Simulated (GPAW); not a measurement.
## ZrB2: what the settings do to the optical spectrum

How far do the settings move the optical read-outs of ZrB2?

Method: DFT, PBE, plane-wave PAW (GPAW data sets), scalar-relativistic, RPA, optical limit, in GPAW 26.7.0.

**1. Starting point**

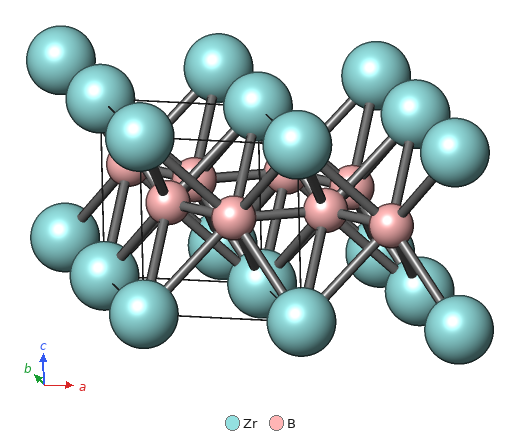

Start, viewed slightly off an axis; zirconium light teal, boron pink. 2×2×1 cells are drawn. Some periodic images of atoms are drawn too.

**2. Ground state**

The self-consistent density comes first; it also tells whether there is a gap, which decides the occupations and the need for a Drude term.

This step: DFT, PBE, plane-wave PAW (GPAW data sets), scalar-relativistic, ground state (GPAW 26.7.0).

The input, gs.py:

```python
from ase import Atoms
from ase.dft.bandgap import bandgap
from gpaw import GPAW, PW, FermiDirac

atoms = Atoms(['Zr', 'B', 'B'],
              cell=[[3.17000000, 0.00000000, 0.00000000],
                    [-1.58500000, 2.74530053, 0.00000000],
                    [0.00000000, 0.00000000, 3.53300000]],
              scaled_positions=[[0.00000000, 0.00000000, 0.00000000],
                                [0.66666667, 0.33333333, 0.50000000],
                                [0.33333333, 0.66666667, 0.50000000]],
              pbc=[True, True, True])
atoms.calc = GPAW(mode=PW(400), xc='PBE', kpts={'size': (8, 8, 6), 'gamma': True},
                  occupations=FermiDirac(0.05), maxiter=150, txt='gs.txt')
print('energy (eV)', atoms.get_potential_energy())
print('Fermi level (eV)', atoms.calc.get_fermi_level())
print('valence electrons', atoms.calc.get_number_of_electrons())
print('gap (eV)', bandgap(atoms.calc, output=None)[0])
print('direct gap (eV)', bandgap(atoms.calc, direct=True, output=None)[0])
atoms.calc.write('gs.gpw')
```

Run with:

```bash
$ OMP_NUM_THREADS=1 python gs.py
```

Numbers of over 12 decimals in the logs are rounded to 6 here.

Log:

```text
__  _  _
 | _ |_)|_||  |
 |__||  | ||/\| - 26.7.0

Versions:
  Python: 3.12.14
  ASE:    3.29.0
  Numpy:  2.5.5
  Scipy:  1.18.1
  Libxc:  7.0.0

Input parameters:
  mode=PW(ecut=400.0),
  kpts=MonkhorstPack(size=(8, 8, 6), gamma=True),
  maxiter=150,
  occupations=Occupations(name='fermi-dirac', width=0.05, fixmagmom=False),
  xc=XC(name='PBE')

Diagonalizing LCAO Hamiltonian
Converting LCAO to pw mode

         B  B

[...]
| band index |      eig [eV] | occ [0-2] |
|          0 |       -36.669 |     2.000 |
|          1 |       -14.871 |     2.000 |
|          2 |       -14.313 |     2.000 |
[...]
|         13 |        17.113 |     0.000 |
|         14 |        17.113 |     0.000 |

No gap
No difference between direct/indirect transitions

--- standard output ---
energy (eV) -23.791215
Fermi level (eV) 12.098433
valence electrons 18.0
gap (eV) 0.0
direct gap (eV) 0.0
[key lines of the parts left out:]
Converged in 8 steps
Free energy:     -23.792361
dipole moment: (-5.770386, -9.994602, -12.862318)  # |e|*Ang
```

The job ended after 8.1 s (1 thread of Arm Neoverse V1, shared host; peak memory 0.13 GiB).

This step gave:

```
energy       : -23.79 eV
Fermi energy : 12.10 eV
electrons    : 18
```

There are states at the Fermi level within the smearing, so the occupations stay smeared and the carriers get a Drude term.

**3. Bands for the response**

At the fixed density, many empty bands are solved on the mesh of the response, since the spectrum sums over them.

This step: DFT, PBE, plane-wave PAW (GPAW data sets), scalar-relativistic, bands at fixed density (GPAW 26.7.0).

The input, nscf.py:

```python
from ase.dft.bandgap import bandgap
from gpaw import GPAW, FermiDirac

calc = GPAW('gs.gpw').fixed_density(kpts={'size': (18, 18, 12), 'gamma': True}, nbands=34, convergence={'bands': 28},
                                    occupations=FermiDirac(0.05), txt='nscf.txt')
print('gap (eV)', bandgap(calc, output=None)[0])
print('direct gap (eV)', bandgap(calc, direct=True, output=None)[0])
calc.write('full.gpw', mode='all')
```

Run with:

```bash
$ OMP_NUM_THREADS=1 python nscf.py
```

Log:

```text
Diagonalizing LCAO Hamiltonian
Converting LCAO to pw mode
convergence criteria:
- Maximum integral of absolute [eigenst]ate change: 4e-08 eV^2 / valence electron
maximum number of iterations: 150

SCF iterations
|iter     |      energy | eigst |  dens |
|iter:   1||             | +2.63 |       |
|iter:   2||             | +0.79 |       |
|iter:   3||             | -0.77 |       |
[...]
|iter:   7||             | -6.51 |       |
|iter:   8||             | -7.38 |       |
|iter:   9||             | -8.02c|       |
SCF steps: 9
  __  _  _
 | _ |_)|_||  |
 |__||  | ||/\| - 26.7.0

Versions:
  Python: 3.12.14
  ASE:    3.29.0
  Numpy:  2.5.5
  Scipy:  1.18.1
  Libxc:  7.0.0

Input parameters:
  mode=PW(ecut=400.0),
  convergence={'bands': 28},
  gpts=array([15, 15, 18]),
  kpts=MonkhorstPack(size=(18, 18, 12), gamma=True),
  maxiter=150,
  nbands=34,
  occupations=Occupations(name='fermi-dirac', width=0.05, fixmagmom=False),
  parallel={},
  xc=XC(name='PBE')

--- standard output ---
gap (eV) 0.0
direct gap (eV) 0.0
```

Elapsed: 87 s, on 1 thread; peak memory 0.25 GiB.

**4. Dielectric function, RPA**

Transitions between filled and empty bands, summed over the zone, give the optical response, so mesh, band count and broadening shape it.

The induced potential is part of this response.

This step: DFT, PBE, plane-wave PAW (GPAW data sets), scalar-relativistic, RPA, optical limit (GPAW 26.7.0).

The input, df.py:

```python
from gpaw.response.df import DielectricFunction

df = DielectricFunction('full.gpw', frequencies={'type': 'nonlinear', 'domega0': 0.03, 'omega2': 8},
                        ecut=80,
                        eta=0.1,
                        nbands=28,
                        rate=0.1,
                        txt='df.txt')
for direction in ['x', 'z']:
    df.get_dielectric_function(xc='RPA', direction=direction, filename=f'df_{direction}.csv')
```

Run with:

```bash
$ OMP_NUM_THREADS=1 python df.py
```

Log:

```text
Using integrator: PointIntegrator
NonLinearFrequencyDescriptor(from 0.000 to 80.325 eV, 520 points)
Nonperiodic BCs:  [False False False]
Using integrator: PointIntegrator
NonLinearFrequencyDescriptor(from 0.000 to 80.325 eV, 520 points)
Nonperiodic BCs:  [False False False]
Using integrator: PointIntegrator

Calculating chi0 body with:
    Ground state adapter containing:
    Number of spins: 1
    Number of kpoints: 3888
    Number of irreducible kpoints: 259
    Number of completely occupied states: 8
    Number of partially occupied states: 12

[...]
Integral kind: spectral function wings

Calculating drude chi0 with:
    Number of frequency points:520
    Plasma frequency decay rate: 0.1 eV

    Ground state adapter containing:
    Number of spins: 1
    Number of kpoints: 3888
    Number of irreducible kpoints: 259
    Number of completely occupied states: 8
    Number of partially occupied states: 12

Symmetries of q_c:
    Direct symmetries (Uq -> q): 24
    Indirect symmetries (TUq -> q): 0
In total 24 allowed symmetries.

259 groups of equivalent kpoints. 93.338477% reduction.

Integral kind: intraband
Plasma frequency:
[[5.68-0.j 0.  +0.j 0.  +0.j]
 [0.  +0.j 5.68-0.j 0.  +0.j]
 [0.  +0.j 0.  +0.j 3.45-0.j]]
```

The job ended after 22 s (1 thread; peak memory 0.31 GiB).

The Im ε has structure finer than the step of the table below, so its rows give means over 2 eV, whole bins alone (the curve runs from 0.305 to 19.9 eV). Peaks (eV: height): E ∥ x 1.1: 37.3, 2.2: 25.0; E ∥ z 0.8: 35.1, 1.0: 35.6, 3.6: 15.5.

Sum at mesh points, not converged in k. Table of Im ε by photon energy; means over each step:

```
photon energy (eV)  E ∥ x  E ∥ z
                 2   22.0   20.4
                 4   10.2   11.5
                 6   7.69   7.47
                 8   7.28   7.94
                10   6.00   5.12
                12   3.00   2.31
                14   1.70   1.37
                16  0.950  0.830
                18  0.633  0.539
```

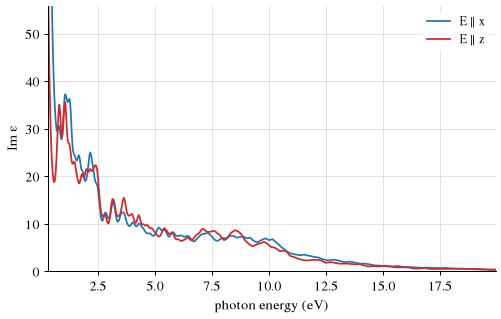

Im ε against photon energy.

**5. Broadening, 0.3 eV**

Only the lines' width or shape changes, not the transitions.

The input, df.py:

```python
from gpaw.response.df import DielectricFunction

df = DielectricFunction('full.gpw', frequencies={'type': 'nonlinear', 'domega0': 0.03, 'omega2': 8},
                        ecut=80,
                        eta=0.3,
                        nbands=28,
                        rate=0.1,
                        txt='df.txt')
for direction in ['x']:
    df.get_dielectric_function(xc='RPA', direction=direction, filename=f'df_{direction}.csv')
```

Run with:

```bash
$ OMP_NUM_THREADS=1 python df.py
```

Log:

```text
Using integrator: PointIntegrator
NonLinearFrequencyDescriptor(from 0.000 to 80.325 eV, 520 points)
Nonperiodic BCs:  [False False False]
Using integrator: PointIntegrator
NonLinearFrequencyDescriptor(from 0.000 to 80.325 eV, 520 points)
Nonperiodic BCs:  [False False False]
Using integrator: PointIntegrator

Calculating chi0 body with:
    Ground state adapter containing:
    Number of spins: 1
    Number of kpoints: 3888
    Number of irreducible kpoints: 259
    Number of completely occupied states: 8
    Number of partially occupied states: 12

[...]
Integral kind: spectral function wings

Calculating drude chi0 with:
    Number of frequency points:520
    Plasma frequency decay rate: 0.1 eV

    Ground state adapter containing:
    Number of spins: 1
    Number of kpoints: 3888
    Number of irreducible kpoints: 259
    Number of completely occupied states: 8
    Number of partially occupied states: 12

Symmetries of q_c:
    Direct symmetries (Uq -> q): 24
    Indirect symmetries (TUq -> q): 0
In total 24 allowed symmetries.

259 groups of equivalent kpoints. 93.338477% reduction.

Integral kind: intraband
Plasma frequency:
[[5.68-0.j 0.  +0.j 0.  +0.j]
 [0.  +0.j 5.68-0.j 0.  +0.j]
 [0.  +0.j 0.  +0.j 3.45-0.j]]
```

It took 21 s on 1 thread; peak memory 0.31 GiB.

The Im ε has structure finer than the step of the table below, so its rows give means over 1 eV, whole bins alone (the curve runs from 0.305 to 19.9 eV). Peaks (eV: height): base run 1.1: 37.3, 2.2: 25.0.

The runs together. The Im ε by photon energy; means over each step:

```
photon energy (eV)  base run  broadening, 0.3 eV
                 1      32.8                28.6
                 2      21.7                19.4
                 3      12.3                12.6
                 4      10.4                10.0
                 5      8.34                8.30
                 6      7.61                7.54
                 7      7.35                7.19
                 8      7.02                6.94
                 9      6.96                6.73
                10      6.45                6.05
                11      3.98                4.12
                12      3.03                3.06
                13      2.24                2.31
                14      1.73                1.76
                15      1.16                1.26
                16     0.970                1.01
                17     0.761               0.811
                18     0.636               0.670
                19     0.507               0.535
```

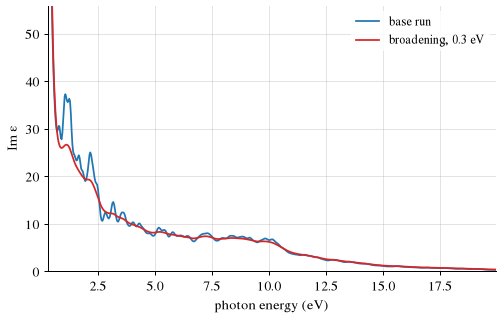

Im ε, plotted against photon energy.

**6. Local-field cutoff, 130 eV**

Local fields come from the short-wavelength part of the response; the cutoff sets how many plane waves describe it.

The input, df.py:

```python
from gpaw.response.df import DielectricFunction

df = DielectricFunction('full.gpw', frequencies={'type': 'nonlinear', 'domega0': 0.03, 'omega2': 8},
                        ecut=130,
                        eta=0.1,
                        nbands=28,
                        rate=0.1,
                        txt='df.txt')
for direction in ['z']:
    df.get_dielectric_function(xc='RPA', direction=direction, filename=f'df_{direction}.csv')
```

Run with:

```bash
$ OMP_NUM_THREADS=1 python df.py
```

Log:

```text
Using integrator: PointIntegrator
NonLinearFrequencyDescriptor(from 0.000 to 80.325 eV, 520 points)
Nonperiodic BCs:  [False False False]
Using integrator: PointIntegrator
NonLinearFrequencyDescriptor(from 0.000 to 80.325 eV, 520 points)
Nonperiodic BCs:  [False False False]
Using integrator: PointIntegrator

Calculating chi0 body with:
    Ground state adapter containing:
    Number of spins: 1
    Number of kpoints: 3888
    Number of irreducible kpoints: 259
    Number of completely occupied states: 8
    Number of partially occupied states: 12

[...]
Integral kind: spectral function wings

Calculating drude chi0 with:
    Number of frequency points:520
    Plasma frequency decay rate: 0.1 eV

    Ground state adapter containing:
    Number of spins: 1
    Number of kpoints: 3888
    Number of irreducible kpoints: 259
    Number of completely occupied states: 8
    Number of partially occupied states: 12

Symmetries of q_c:
    Direct symmetries (Uq -> q): 24
    Indirect symmetries (TUq -> q): 0
In total 24 allowed symmetries.

259 groups of equivalent kpoints. 93.338477% reduction.

Integral kind: intraband
Plasma frequency:
[[5.68-0.j 0.  +0.j 0.  +0.j]
 [0.  +0.j 5.68-0.j 0.  +0.j]
 [0.  +0.j 0.  +0.j 3.45-0.j]]
```

The job ended after 26 s (1 thread; peak memory 0.51 GiB).

The Im ε has structure finer than the step of the table below, so its rows give means over 1 eV, whole bins alone (the curve runs from 0.305 to 19.9 eV). Peaks (eV: height): base run 0.8: 35.1, 1.0: 35.6, 3.6: 15.5; local-field cutoff, 130 eV 0.8: 35.1, 1.0: 35.6, 3.6: 15.5.

The runs together. The Im ε by photon energy; means over each step:

```
photon energy (eV)  base run  local-field cutoff, 130 eV
                 1      27.2                        27.2
                 2      20.8                        20.8
                 3      12.8                        12.8
                 4      12.0                        12.0
                 5      8.70                        8.69
                 6      7.22                        7.20
                 7      7.94                        7.91
                 8      7.72                        7.68
                 9      6.72                        6.71
                10      5.42                        5.45
                11      3.36                        3.38
                12      2.31                        2.31
                13      1.75                        1.75
                14      1.37                        1.37
                15      1.09                        1.09
                16     0.795                       0.797
                17     0.592                       0.593
                18     0.559                       0.560
                19     0.466                       0.466
```

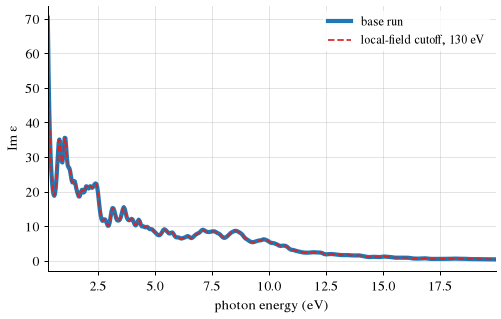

Im ε against photon energy.

**7. Carrier damping, 0.4 eV**

The carriers' scattering rate is a typed number in the Drude term.

The input, df.py:

```python
from gpaw.response.df import DielectricFunction

df = DielectricFunction('full.gpw', frequencies={'type': 'nonlinear', 'domega0': 0.03, 'omega2': 8},
                        ecut=80,
                        eta=0.1,
                        nbands=28,
                        rate=0.4,
                        txt='df.txt')
for direction in ['x']:
    df.get_dielectric_function(xc='RPA', direction=direction, filename=f'df_{direction}.csv')
```

Run with:

```bash
$ OMP_NUM_THREADS=1 python df.py
```

Log:

```text
Using integrator: PointIntegrator
NonLinearFrequencyDescriptor(from 0.000 to 80.325 eV, 520 points)
Nonperiodic BCs:  [False False False]
Using integrator: PointIntegrator
NonLinearFrequencyDescriptor(from 0.000 to 80.325 eV, 520 points)
Nonperiodic BCs:  [False False False]
Using integrator: PointIntegrator

Calculating chi0 body with:
    Ground state adapter containing:
    Number of spins: 1
    Number of kpoints: 3888
    Number of irreducible kpoints: 259
    Number of completely occupied states: 8
    Number of partially occupied states: 12

[...]
Integral kind: spectral function wings

Calculating drude chi0 with:
    Number of frequency points:520
    Plasma frequency decay rate: 0.4 eV

    Ground state adapter containing:
    Number of spins: 1
    Number of kpoints: 3888
    Number of irreducible kpoints: 259
    Number of completely occupied states: 8
    Number of partially occupied states: 12

Symmetries of q_c:
    Direct symmetries (Uq -> q): 24
    Indirect symmetries (TUq -> q): 0
In total 24 allowed symmetries.

259 groups of equivalent kpoints. 93.338477% reduction.

Integral kind: intraband
Plasma frequency:
[[5.68-0.j 0.  +0.j 0.  +0.j]
 [0.  +0.j 5.68-0.j 0.  +0.j]
 [0.  +0.j 0.  +0.j 3.45-0.j]]
```

Elapsed: 22 s, on 1 thread; peak memory 0.31 GiB.

The runs together. The Im ε by photon energy; read off at these points:

```
photon energy (eV)  base run  carrier damping, 0.4 eV
               1.1      36.9                        -
               2.0      19.6                     21.8
               3.2      14.3                     14.8
               4.0      10.2                     10.5
               6.0      7.46                     7.55
               8.0      7.03                     7.06
              10.0      6.62                     6.63
              12.0      3.03                     3.04
              14.0      1.66                     1.67
              16.0     0.944                    0.949
              18.0     0.637                    0.640
```

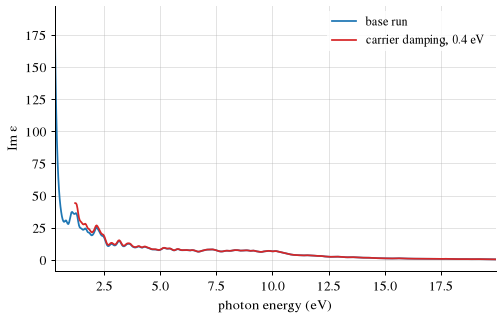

Im ε, plotted against photon energy.

**8. Results**

**Reading.** The carriers' damping of 0.1 eV is typed, not computed; it shapes the response at the lowest energies. In this version of GPAW the matrix elements of the optical limit are incomplete, which can lower ε − 1 by up to a tenth where first-row anions or d states rule, and shift it by more in d metals. GPAW's carrier term has the form −ωp²/(ω + i·rate)², which damps like twice the rate and fails at low energy, so the curves leave the lowest energies out. In the base run the sum runs over mesh points 0.15 Å⁻¹ apart with no interpolation, so peaks are partly noise of the mesh, and the Drude plasma energy, a sum over the Fermi surface, isn't converged. Besides steps told in other documents, this task had 1 step that the program refused or didn't finish; those not told in a step above aren't shown.

[Machine, clock and banner lines and Python warnings are left out of the logs.]

[Logs are printed without paths, hosts, clocks, repeated set-up lines and the standing remarks that a program may print on its own settings, such as how far it seeks lower states.]

[Hosts, paths, dates, database ids (printed as entryN), source tags and the programs' standing remarks are cut or masked in the printed files.]
